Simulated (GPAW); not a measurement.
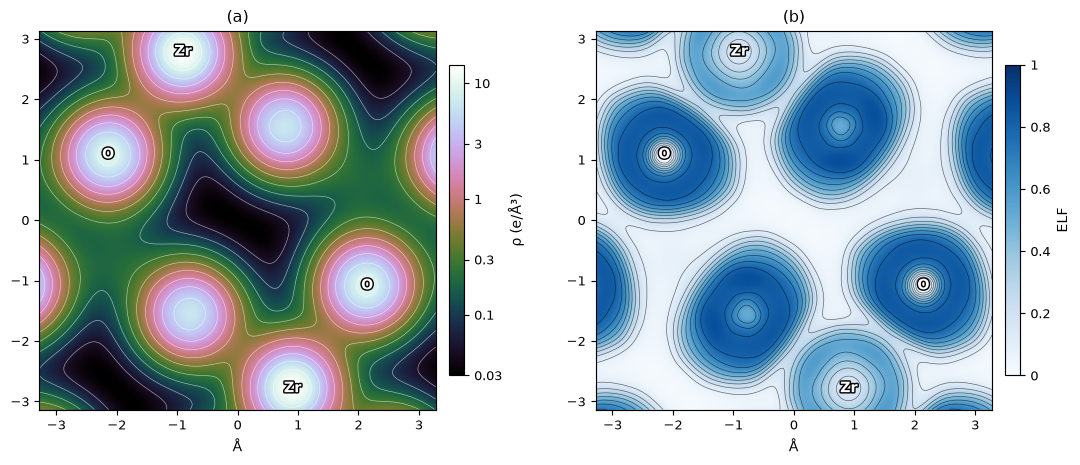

Figure. ZrO₂. (a) valence pseudo-density; (b) ELF on the (111) plane of the conventional cell.

Space group P4₂/mnm; a structure from a database of computed crystals, not necessarily the ambient phase; computed pressure about −11 GPa in this cell.

All numbers below come from Kohn-Sham DFT of a periodic cell, LDA, PAW data sets made by gpaw-setup for the functional (GPAW).

The density is the valence pseudo-density of a PAW calculation; it isn't the true density close to the nuclei.

```
CELL_PARAMETERS angstrom
4.86771 0.00000 0.00000
0.00000 4.86771 0.00000
0.00000 0.00000 3.25880
ATOMIC_POSITIONS crystal
Zr 0.50000 0.50000 0.50000
Zr 0.00000 0.00000 0.00000
O 0.30560 0.69440 0.00000
O 0.80560 0.80560 0.50000
O 0.19440 0.19440 0.50000
O 0.69440 0.30560 0.00000
```

Q: What does the map show?

A:
- The section cuts through Zr and O sites.
- Atoms just off the plane (O, 0.3 Å away) can leave unmarked features too.
- Zr–O (2.10 Å): ρ at the midpoint is about 0.64 e/Å³; the ELF peaks at about 0.85 in the valence shell of O, 0.6 Å from its nucleus, and drops to about 0.25 between the two atoms: no localised pair shows between them.
- Between the atoms the lowest density in this plane is 0.03 e/Å³.
- The features right at Zr lie inside the PAW spheres, where the map follows smoothed inner orbitals and isn't to be read closely.

Q: Does the calculation give a band gap?

A: It is gapped, with a Kohn–Sham gap of 3.5 eV on the k-point mesh (the band edges may lie off the mesh, which would make the gap smaller).

Timing: the GPAW run behind this (6 atoms in its input) took 29 s of wall time on one thread of Arm Neoverse V2. The host was shared with other jobs.
